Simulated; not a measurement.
# What other settings do to the phonons of ZrH2 (Fm-3m)

Wanted: the effect of changed and faulty phonon settings on ZrH2 (Fm-3m).

Main program and level: unnamed code; DFT PBEsol, scalar-relativistic, plane waves, norm-conserving pseudopotentials.

## 1. The structure

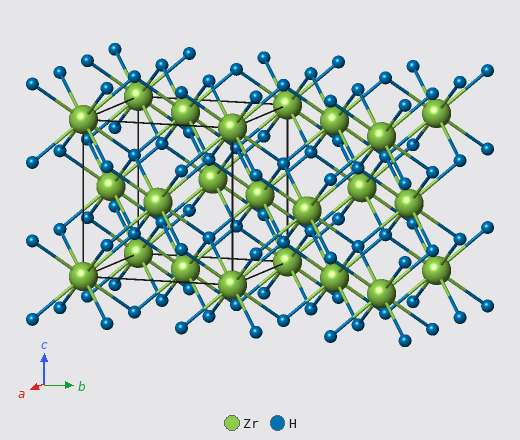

The cell as given, slightly off an axis (zirconium green, hydrogen blue). 1×2×1 cells are drawn. This picture shows the conventional cell, with its axes. Some periodic images of atoms are drawn too.

As a file:

```cif
data_structure
_symmetry_space_group_name_H-M 'P 1'
_symmetry_Int_Tables_number 1
_cell_length_a 3.3683
_cell_length_b 3.3683
_cell_length_c 3.3683
_cell_angle_alpha 60.000
_cell_angle_beta 60.000
_cell_angle_gamma 60.000
_cell_volume 27.02
loop_
_atom_site_label
_atom_site_type_symbol
_atom_site_fract_x
_atom_site_fract_y
_atom_site_fract_z
_atom_site_occupancy
Zr1 Zr 0.00000 0.00000 0.00000 1
H2 H 0.75000 0.75000 0.75000 1
H3 H 0.25000 0.25000 0.25000 1
```

## 2. Response at finite wavevector

The cell comes from relaxations at this level that are not shown. Stability and thermal properties need the whole zone. Linear response on a 4×4×4 q mesh gives force constants as far as a supercell of that size would.

Contents of input.yaml:

```yaml
crystal:
  lattice:
    - [0.0, 2.3817559003, 2.3817559003]
    - [2.3817559003, 0.0, 2.3817559003]
    - [2.3817559003, 2.3817559003, 0.0]
  atoms:
    - { symbol: Zr, position: [0.0, 0.0, 0.0] }
    - { symbol: H, position: [0.75, 0.75, 0.75] }
    - { symbol: H, position: [0.25, 0.25, 0.25] }
kpoints:
  mp_grid: { grid: [16, 16, 16] }
hamiltonian:
  xc: pbesol
  pseudopotentials: { kind: nc }
scf:
  occupations: { method: methfessel_paxton, width: 0.15 }
output:
  eigenvalues: true
phonons:
  method: dfpt
  qmesh: [4, 4, 4]
  temperatures: { t_max: 1000, t_step: 50 }
  qpath:
    path:
      - [[0.0, 0.0, 0.0], [0.5, 0.0, 0.5], [0.625, 0.25, 0.625]]
      - [[0.375, 0.375, 0.75], [0.0, 0.0, 0.0], [0.5, 0.5, 0.5], [0.5, 0.25, 0.75], [0.5, 0.0, 0.5]]
    npoints: 10
```

Started as:

```sh
> dft run input.yaml --threads 4 --pin off --max-ram 7168MiB --backend cpu --events-out ev --progress --plain --runs-dir out
```

Numbers of over 12 decimals in the logs are rounded to 6 here.

The log of the run:

```text
Warning: phonons: the dynamical matrix that this run interpolates holds no multipole term above the dipole-dipole one, and a site of this crystal is no centre of inversion, so its interpolated transverse optical and acoustic branches and sound speeds can stay off near Gamma, and the density of states and the thermodynamics with them. What a run solves at a wave vector of phonons.qpoints, Gamma apart, where the deck admits one, is free of this, and under fd what a larger phonons.supercell samples
Engine: dft, aarch64-unknown-linux-gnu
Pseudopotentials: kind: nc
Pseudopotential: Zr, nc, valence charge 12, recommended cutoff 897.975746 eV (normal), Zr.nc.paw (PseudoDojo's, or run here from an input of PseudoDojo's: the run reads no file of this project's for it)
Pseudopotential: H, nc, valence charge 1, recommended cutoff 979.609905 eV (normal), H.nc.paw (PseudoDojo's, or run here from an input of PseudoDojo's: the run reads no file of this project's for it)
Functional definition: PBEsol
  exchange = pbesol_x
  correlation = pbesol_c
Crystal: 3 atoms, lattice volume = 27.022 Å³
Basis set: ecut = 979.609905 eV, 1893 PW (Γ), exchange–correlation on 72×72×72 points (8 copies of the dense FFT grid, shifted against one another)
Bands: 11, of which v1, the nominal top of the filled ones, is band 7 counted from 1 (6 counted from 0)
Symmetry: 48 space group operations
k-points: 145 of 4096
Non-local potential: Zr, projectors of the file, l = 0: 2, l = 1: 2, l = 2: 2
Non-local potential: H, projectors of the file, l = 0: 2, l = 1: 1
Initial density: superposition of atomic densities (chi_scale 0.1, normalization cell, long waves kept (reshape's long-wave potential 0.00 eV rms))
Initial wavefunctions: pseudopotential atomic-orbital guess
Functional: x = pbesol(κ = 0.804, μ = 0.123457), c = pbesol(β = 0.046)
SCF iter   1: F=—  HF=-1410.594876 eV  |F-HF|=—  |Δ(HF+E_count)|=         —  Δρ=7.51e-2  dr2=1.46e0  ethr=3.10e-3  ⟨swp⟩=6.0  Hψ=10408  notcnv=0
preconditioner: auto → none  [metal: Δε(μ)=0.011 eV  Ē_g=8.561 eV  σ=0.150 eV  W_gap=0.06  n_scr=8 (ndim 8)  ℏωp=17.5 eV  f_vac=0.000  D(μ)=1.50/eV (n_scr^D=14)  sad-step TF]
SCF iter   2: F=—  HF=-1410.177044 eV  |F-HF|=—  |Δ(HF+E_count)|=   4.18e-1  S|Δr|=    0.00e0  Δρ=3.87e-2  dr2=4.12e-1  ethr=3.10e-3  ⟨swp⟩=2.2  Hψ=3378  notcnv=0
SCF iter   3: F=—  HF=-1410.013704 eV  |F-HF|=—  |Δ(HF+E_count)|=   1.63e-1  S|Δr|=    0.00e0  Δρ=3.23e-3  dr2=7.11e-4  ethr=2.95e-3  ⟨swp⟩=2.1  Hψ=2634  notcnv=0
SCF iter   4: F=—  HF=-1410.014169 eV  |F-HF|=—  |Δ(HF+E_count)|=   4.65e-4  S|Δr|=    0.00e0  Δρ=4.44e-4  dr2=2.58e-5  ethr=5.08e-6  ⟨swp⟩=2.2  Hψ=3750  notcnv=0
SCF iter   5: F=—  HF=-1410.014169 eV  |F-HF|=—  |Δ(HF+E_count)|=   5.19e-7  S|Δr|=    0.00e0  Δρ=1.04e-4  dr2=9.03e-7  ethr=1.85e-7  ⟨swp⟩=2.7  Hψ=2653  notcnv=0
SCF iter   6: F=—  HF=-1410.014170 eV  |F-HF|=—  |Δ(HF+E_count)|=   1.38e-6  S|Δr|=    0.00e0  Δρ=8.20e-6  dr2=1.59e-8  ethr=6.45e-9  ⟨swp⟩=2.1  Hψ=2495  notcnv=0
SCF iter   7: F=—  HF=-1410.014170 eV  |F-HF|=—  |Δ(HF+E_count)|=   3.80e-9  S|Δr|=    0.00e0  Δρ=1.15e-6  dr2=7.30e-11  ethr=1.14e-10  ⟨swp⟩=2.0  Hψ=2654  notcnv=0
SCF iter   8: F=-1410.014170 eV  HF=-1410.014170 eV  |F-HF|=4.55e-13  |Δ(HF+E_count)|=  7.50e-11  S|Δr|=    0.00e0  Δρ=1.54e-7  dr2=1.14e-12  ethr=1.00e-12  ⟨swp⟩=8.4  Hψ=10073  notcnv=0
SCF 1 converged in 8 iterations: F = -1410.014170 eV  dr2 = 1.14e-12
Initial density: read from a saved state, or passed on in memory by an earlier SCF of this step, an earlier step, the calling program or the single point that the run made first
iter 1 solved again at ethr=5.85e-8 eV; its pass at ethr=3.10e-3 eV (dr2=8.19e-6 eV) is discarded
SCF iter   1: F=—  HF=-1410.014171 eV  |F-HF|=—  |Δ(HF+E_count)|=         —  Δρ=2.34e-7  dr2=8.41e-12  ethr=5.85e-8  ⟨swp⟩=4.7  Hψ=16630  notcnv=0
eigensolver tolerance schedule: the retry pair's looser diagonalisation over-reported the residual by 973498.77 of it (diagonalisation noise at an unbounded share of the residual, at the tolerance the schedule requests for it); recorded, not acted on — ethr = c·dr2/N_el stays at c = 1.0e-1
preconditioner: auto → none  [metal: Δε(μ)=0.010 eV  Ē_g=7.897 eV  σ=0.150 eV  W_gap=0.06  n_scr=8 (ndim 8)  ℏωp=17.5 eV  f_vac=0.000  D(μ)=1.62/eV (n_scr^D=14)]
SCF iter   2: F=—  HF=-1410.014170 eV  |F-HF|=—  |Δ(HF+E_count)|=   5.65e-7  S|Δr|=    0.00e0  Δρ=1.36e-7  dr2=3.64e-12  ethr=1.00e-12  ⟨swp⟩=8.3  Hψ=8560  notcnv=0
SCF iter   3: F=-1410.014170 eV  HF=-1410.014170 eV  |F-HF|=2.27e-13  |Δ(HF+E_count)|=  4.55e-13  S|Δr|=    0.00e0  Δρ=8.65e-8  dr2=1.05e-12  ethr=1.00e-12  ⟨swp⟩=1.0  Hψ=3788  notcnv=0
SCF 2 converged in 3 iterations: F = -1410.014170 eV  dr2 = 1.05e-12
phonons: the bands overlap, so this run is a metal and interpolates without the dipole-dipole term. If the crystal is really an insulator or semiconductor, its LO-TO splitting is missing
NSCF: frozen V_eff on 145 k-points
WARN: eigensolver did not converge in 12 slots of this pass, the one above among them; of largest residual over every band (k=64): 1 band(s) unlocked (lowest unlocked band 10, counted from 0; max residual 1.46e-2 eV among the unlocked bands, 1.46e-2 eV over every band); of lowest unlocked band (k=30): band 10
NSCF: frozen V_eff on 349 k-points
DFPT response loops at q = (0, 0, 0) (fractional): preconditioner auto → Kerker (q_TF=auto, 2.445 Å⁻¹) (partly filled bands, converged f_vac=0.000); β = 1.00, the filter's whole step (`scf.mixing.beta` (0.50) is not read by the response loops under this deck's `scf.mixing.preconditioner`; to damp them name `kerker` or `kerker_dos`, under which they read `scf.mixing.beta`, and type it under 1.00, their step now; both keys bind the ground state too); Broyden in place of MSR1
NSCF: frozen V_eff on 4352 k-points
DFPT response loops at q = (0, 0, 0.25) (fractional): mixed as the last ones told, above
NSCF: frozen V_eff on 2196 k-points
DFPT response loops at q = (0, 0, -0.5) (fractional): mixed as the last ones told, above
NSCF: frozen V_eff on 2320 k-points
DFPT response loops at q = (0, 0.25, 0.25) (fractional): mixed as the last ones told, above
NSCF: frozen V_eff on 8192 k-points
DFPT response loops at q = (0, 0.25, -0.5) (fractional): mixed as the last ones told, above
phonons.qmesh, q = [0.0000, 0.2500, -0.5000]: its response loops start from zero, take more passes and end by a threshold: the memory limit or budget leaves too little room for the subspace of the ground state's own states beside the solves, or none could be made (phonons.method)
NSCF: frozen V_eff on 4352 k-points
DFPT response loops at q = (0, 0.25, -0.25) (fractional): mixed as the last ones told, above
NSCF: frozen V_eff on 1242 k-points
DFPT response loops at q = (0, -0.5, -0.5) (fractional): mixed as the last ones told, above
NSCF: frozen V_eff on 2320 k-points
DFPT response loops at q = (0.25, -0.5, -0.25) (fractional): mixed as the last ones told, above
SCF converged after 8 iterations
Stability not checked: this state was not tested for a lower state beside it, because cold or Methfessel-Paxton smearing, or corrected tetrahedra, fill the levels in a way that the test cannot read (fill_not_monotonic; see scf.lower_state_search)
Free energy (F): -1410.014170 eV
Harris-Foulkes:  -1410.014170 eV  (|F-HF|=4.55e-13)
Internal energy: -1410.012470 eV  (E = F + TS)
E sigma→0 (E₀):  -1410.013745 eV
Entropy (-TS):   -0.001700 eV (-0.567 meV/atom)
Fermi energy:    13.179639 eV
Step filling:    the computed levels leave a gap of 0.0069 eV = 0.0 smearing widths at the electron count; against every level under it full and every level over it empty, smearing changes F+E_penalty+E_count by -0.672 meV and its σ→0 estimate by -0.247 meV
--- Per-component energies (eV) ---
  E_band       = -103.389200
  E_kinetic    = 424.818200
  E_local      = -801.923910  (includes V_loc(G=0)·N_el)
  E_nonlocal   = 137.617033
  E_hartree    = 194.172529
  E_xc         = -291.470814
  E_vxc        = -252.245576  (∫ρ·V_xc dr)
  E_ewald      = -1073.225508
  E_smearing   = -0.001700  (= −TS)
  E_closure    = -0.000000  (closes the sum)
  Σ components = -1410.014170   (vs F -1410.014170, Δ=0.00e0)
--- Band table (eV; the first three rows and the last of 145) ---
  k-point 0: bands = [... 3 lower, -13.6809, 3.4394, 11.9253, 12.8316, 12.8316, 12.8316, 15.5269, 15.5269]
  k-point 1: bands = [... 3 lower, -13.6844, 3.5412, 11.1373, 12.8856, 12.8856, 13.7449, 15.4725, 15.4725]
  k-point 2: bands = [... 3 lower, -13.6944, 3.8330, 10.1744, 13.0266, 13.0266, 15.0663, 15.3530, 15.3530]
  k-point 144: bands = [... 3 lower, -13.9311, 7.5040, 7.5040, 10.8502, 14.2805, 17.2055, 18.6382, 18.6382]
--- Phonons (Γ-DFPT): 2 representative perturbations + reference (Σ response iterations 6) ---
  ASR residual: 2.042e-4 → 0.000e0 eV/Å²; symmetrization residual: 6.934e-7 eV/Å²
  ASR residual per site (eV/Å²): 2.04e-4 2.16e-6 2.16e-6
  Γ frequencies (cm⁻¹): 0.00 0.00 0.00 1083.02 1083.02 1083.02 1228.79 1228.79 1228.79
--- Phonons (arbitrary-q DFPT): 8 irreducible q on the 4×4×4 mesh ---
  q = [0.0000, 0.0000, 0.0000] (star 1, of the zone-centre solve; hermiticity 1.63e-7, symmetrization 3.13e-15): -0.00 -0.00 0.00 1083.02 1083.02 1083.02 1228.79 1228.79 1228.79
  q = [0.0000, 0.0000, 0.2500] (star 8, 2 solved perturbations on 2176 of 4096 k-point pairs; hermiticity 4.73e-8, symmetrization 3.32e-14, the responses' own estimated error 7.8e-6 eV/Å²): 60.16 60.16 162.23 1095.02 1095.02 1166.60 1221.69 1234.28 1234.28
  q = [0.0000, 0.0000, -0.5000] (star 4, 2 solved perturbations on 1098 of 4096 k-point pairs; hermiticity 3.24e-8, symmetrization 1.43e-8, the responses' own estimated error 7.7e-6 eV/Å²): 129.20 129.20 253.97 1122.76 1122.76 1178.98 1238.15 1238.15 1239.25
  q = [0.0000, 0.2500, 0.2500] (star 6, 4 solved perturbations in 3616 linear systems a pass and spin channel, the states on 1160 of 4096 k-point pairs; hermiticity 4.45e-8, symmetrization 3.56e-14, the responses' own estimated error 8.0e-6 eV/Å²): 83.10 83.10 174.69 1104.64 1104.64 1173.86 1210.70 1250.30 1250.30
  q = [0.0000, 0.2500, -0.5000] (star 24, 4 solved perturbations in 12544 linear systems a pass and spin channel, the states on 4096 of 4096 k-point pairs; hermiticity 6.66e-8, symmetrization 4.81e-15): 147.55 155.50 233.78 1142.87 1149.19 1157.21 1216.70 1226.67 1274.54
  q = [0.0000, 0.2500, -0.2500] (star 12, 4 solved perturbations in 6672 linear systems a pass and spin channel, the states on 2176 of 4096 k-point pairs; hermiticity 4.07e-8, symmetrization 4.68e-14, the responses' own estimated error 8.9e-6 eV/Å²): 98.44 160.35 211.21 1128.02 1133.50 1173.91 1222.03 1223.30 1256.23
  q = [0.0000, -0.5000, -0.5000] (star 3, 4 solved perturbations in 1940 linear systems a pass and spin channel, the states on 621 of 4096 k-point pairs; hermiticity 1.55e-9, symmetrization 7.75e-10, the responses' own estimated error 8.8e-6 eV/Å²): 165.06 165.06 258.20 1130.93 1195.79 1195.79 1202.41 1202.41 1272.42
  q = [0.2500, -0.5000, -0.2500] (star 6, 4 solved perturbations in 3498 linear systems a pass and spin channel, the states on 1160 of 4096 k-point pairs; hermiticity 1.24e-8, symmetrization 5.42e-9, the responses' own estimated error 8.2e-6 eV/Å²): 152.85 211.28 211.28 1122.26 1168.70 1192.45 1205.24 1205.24 1298.67
  sum rule: each row above includes the acoustic sum rule's correction from the zone centre's row sums; it moved no ω² by more than (0.78 cm⁻¹)²
  mesh force constants: q→R imaginary residual 1.62e-18; ASR residual 2.042e-4 → 0.000e0 eV/Å²; symmetrization residual 1.599e-14 eV/Å²
  interpolated dispersion: 62 rows × 9 modes
  density of states and harmonic sums: on the 24×24×24 q-mesh, interpolated from the force constants of a 4×4×4 supercell (no non-analytic term)
  largest difference from the sums on the solved wave vectors: F 1.03e-2 eV, S 1.22e-5 and C_V 2.09e-6 eV/K
  zero-point energy: 0.471650 eV/cell   skipped modes (ω ≤ 0): 22, of them read as no rigid motion or as one in doubt: 19 (2.402e-2 modes/cell left out, lowest -17.95 cm⁻¹)   left out of the sums: 2.69e-3 of the cell's modes: C_V's classical limit lies that fraction below 3 k_B per atom; for a crystal, a wire or a layer, F and S can be off by more, and a phonons.interpolated_qmesh denser along its periods is the remedy for the sampling
```

Wall time 30 min (4 threads of Arm Neoverse N1, shared host); peak memory 5.7 GiB.

Numbers from this step:

- volume per atom: 9.007 Å³
- gap on the k-mesh: 0 eV
- sum-rule residual before enforcement: 2.04e-4 eV/Å²
- lowest frequency on the path: -17.35 cm⁻¹
- point group: m-3m
- highest frequency on the path or at a solved wavevector: 1299 cm⁻¹
- highest optical mode at the zone centre (no LO-TO term): 1229 cm⁻¹
- lowest optical zone-centre mode: 1083 cm⁻¹
- lowest mode on the q mesh (acoustic modes at Γ apart): 60.16 cm⁻¹

Frequencies (cm⁻¹) solved at each irreducible wavevector; negative means imaginary. Frequencies by wavevector, by row:

```
q in reciprocal lattice units  star  mode 1  mode 2  mode 3  mode 4  mode 5  mode 6  mode 7  mode 8  mode 9
                        0 0 0     1       0       0       0    1083    1083    1083    1229    1229    1229
                     0 0 0.25     8    60.2    60.2   162.2    1095    1095    1167    1222    1234    1234
                     0 0 -0.5     4   129.2   129.2     254    1123    1123    1179    1238    1238    1239
                  0 0.25 0.25     6    83.1    83.1   174.7    1105    1105    1174    1211    1250    1250
                  0 0.25 -0.5    24   147.6   155.5   233.8    1143    1149    1157    1217    1227    1274
                 0 0.25 -0.25    12    98.4   160.3   211.2    1128    1134    1174    1222    1223    1256
                  0 -0.5 -0.5     3   165.1   165.1   258.2    1131    1196    1196    1202    1202    1272
              0.25 -0.5 -0.25     6   152.8   211.3   211.3    1122    1169    1192    1205    1205    1299
```

Symmetry leaves 8 wavevectors to solve. The lowest mode among them, the acoustic zeros apart, lies at q = (0, 0, 0.25) and is real, 60.2 cm⁻¹. Between them the interpolated path dips to 17i cm⁻¹.

## 3. Test: listed wavevectors

The change under test: listed wavevectors. Wavevectors can be solved one by one, with no interpolation.

input.yaml, the sections that differ from step 2:

```yaml
phonons:
  method: dfpt
  qpoints: [[0.5, 0, 0], [0.5, 0.5, 0], [0.25, 0, 0]]
# crystal, kpoints, hamiltonian, scf, output: as in step 2
```

The log of the run:

```text
[...]
Crystal: 3 atoms, lattice volume = 27.022 Å³
Basis set: ecut = 979.609905 eV, 1893 PW (Γ), exchange–correlation on 72×72×72 points (8 copies of the dense FFT grid, shifted against one another)
Bands: 11, of which v1, the nominal top of the filled ones, is band 7 counted from 1 (6 counted from 0)
Symmetry: 48 space group operations
k-points: 145 of 4096
[...]
SCF iter   1: F=—  HF=-1410.594876 eV  |F-HF|=—  |Δ(HF+E_count)|=         —  Δρ=7.51e-2  dr2=1.46e0  ethr=3.10e-3  ⟨swp⟩=6.0  Hψ=10408  notcnv=0
[...]
SCF iter   8: F=-1410.014170 eV  HF=-1410.014170 eV  |F-HF|=4.55e-13  |Δ(HF+E_count)|=  7.50e-11  S|Δr|=    0.00e0  Δρ=1.54e-7  dr2=1.14e-12  ethr=1.00e-12  ⟨swp⟩=8.4  Hψ=10073  notcnv=0
SCF 1 converged in 8 iterations: F = -1410.014170 eV  dr2 = 1.14e-12
NSCF: frozen V_eff on 145 k-points
[...]
SCF converged after 8 iterations
[...]
Free energy (F): -1410.014170 eV
[...]
Internal energy: -1410.012470 eV  (E = F + TS)
E sigma→0 (E₀):  -1410.013745 eV
Entropy (-TS):   -0.001700 eV (-0.567 meV/atom)
Fermi energy:    13.179639 eV
[...]
--- Band table (eV; the first three rows and the last of 145) ---
  k-point 0: bands = [... 3 lower, -13.6809, 3.4394, 11.9253, 12.8316, 12.8316, 12.8316, 15.5269, 15.5269]
  k-point 1: bands = [... 3 lower, -13.6844, 3.5412, 11.1373, 12.8856, 12.8856, 13.7449, 15.4725, 15.4725]
  k-point 2: bands = [... 3 lower, -13.6944, 3.8330, 10.1744, 13.0266, 13.0266, 15.0663, 15.3530, 15.3530]
  k-point 144: bands = [... 3 lower, -13.9311, 7.5040, 7.5040, 10.8502, 14.2805, 17.2055, 18.6382, 18.6382]
[...]
ASR residual: 2.042e-4 → 0.000e0 eV/Å²; symmetrization residual: 6.934e-7 eV/Å²
  ASR residual per site (eV/Å²): 2.04e-4 2.16e-6 2.16e-6
  Γ frequencies (cm⁻¹): 0.00 0.00 0.00 1083.02 1083.02 1083.02 1228.79 1228.79 1228.79
  non-analytic LO–TO correction: not included (Born effective charges unavailable; polar crystals: no LO–TO splitting at Γ)
--- Phonons (arbitrary-q DFPT): 3 explicit q-points ---
  q = [0.5, 0, 0] (2 solved perturbations on 1098 of 4096 k-point pairs; hermiticity 8.22e-9, symmetrization 1.11e-9, the responses' own estimated error 7.8e-6 eV/Å²): 129.20 129.20 253.97 1122.76 1122.76 1178.98 1238.15 1238.15 1239.25
  q = [0.5, 0.5, 0] (4 solved perturbations in 1940 linear systems a pass and spin channel, the states on 621 of 4096 k-point pairs; hermiticity 2.40e-9, symmetrization 8.64e-10, the responses' own estimated error 8.7e-6 eV/Å²): 165.06 165.06 258.20 1130.93 1195.79 1195.79 1202.41 1202.41 1272.42
[...]
```

Run time: 5.2 min. Hardware: 4 threads; peak memory 4.1 GiB; 15 min of CPU time.

Frequencies (cm⁻¹) solved at each listed wavevector; negative means imaginary. Points related by symmetry give equal rows. Frequencies by wavevector, by row:

```csv
q in reciprocal lattice units,mode 1,mode 2,mode 3,mode 4,mode 5,mode 6,mode 7,mode 8,mode 9
0.5 0 0,129.2,129.2,254,1123,1123,1179,1238,1238,1239
0.5 0.5 0,165.1,165.1,258.2,1131,1196,1196,1202,1202,1272
0.25 0 0,60.2,60.2,162.2,1095,1095,1167,1222,1234,1234
```

Patterns of degenerate modes are one choice out of their space. Modes at Γ, with each element's share of the kinetic energy:

| mode | frequency (cm⁻¹) | symmetry | Zr % | H % |
| --- | --- | --- | --- | --- |
| 1 | 0.0 | acoustic | 98 | 2 |
| 2 | 0.0 | acoustic | 98 | 2 |
| 3 | 0.0 | acoustic | 98 | 2 |
| 4 | 1083.0 | T1u | 2 | 98 |
| 5 | 1083.0 | T1u | 2 | 98 |
| 6 | 1083.0 | T1u | 2 | 98 |
| 7 | 1228.8 | T2g | 0 | 100 |
| 8 | 1228.8 | T2g | 0 | 100 |
| 9 | 1228.8 | T2g | 0 | 100 |

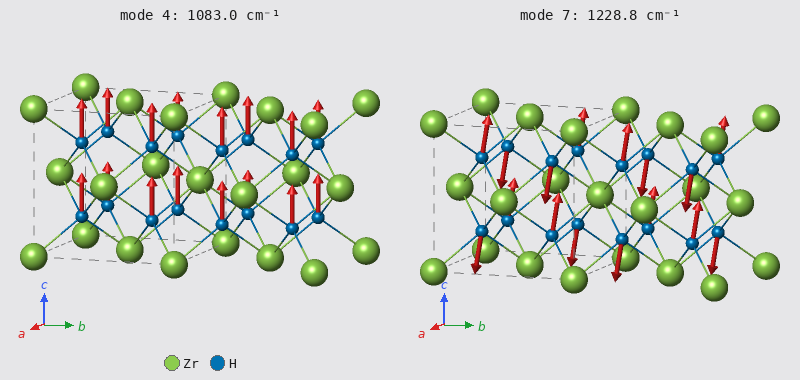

Displacement patterns of modes 4 and 7 at Γ; arrows are exaggerated. 1×2×1 conventional cells are drawn. Some periodic images of atoms are drawn too.

Solved one by one, the lowest modes are 129.2 cm⁻¹ at q = (0.5, 0, 0), 165.1 cm⁻¹ at q = (0.5, 0.5, 0) and 60.2 cm⁻¹ at q = (0.25, 0, 0).

(Continued in part 2 of 2.)

[Logs are printed without paths, hosts, clocks, repeated set-up lines and the standing remarks that a program may print on its own settings, such as how far it seeks lower states.]

[Hosts, paths, dates, database ids (printed as entryN), source tags and the programs' standing remarks are cut or masked in the printed files.]
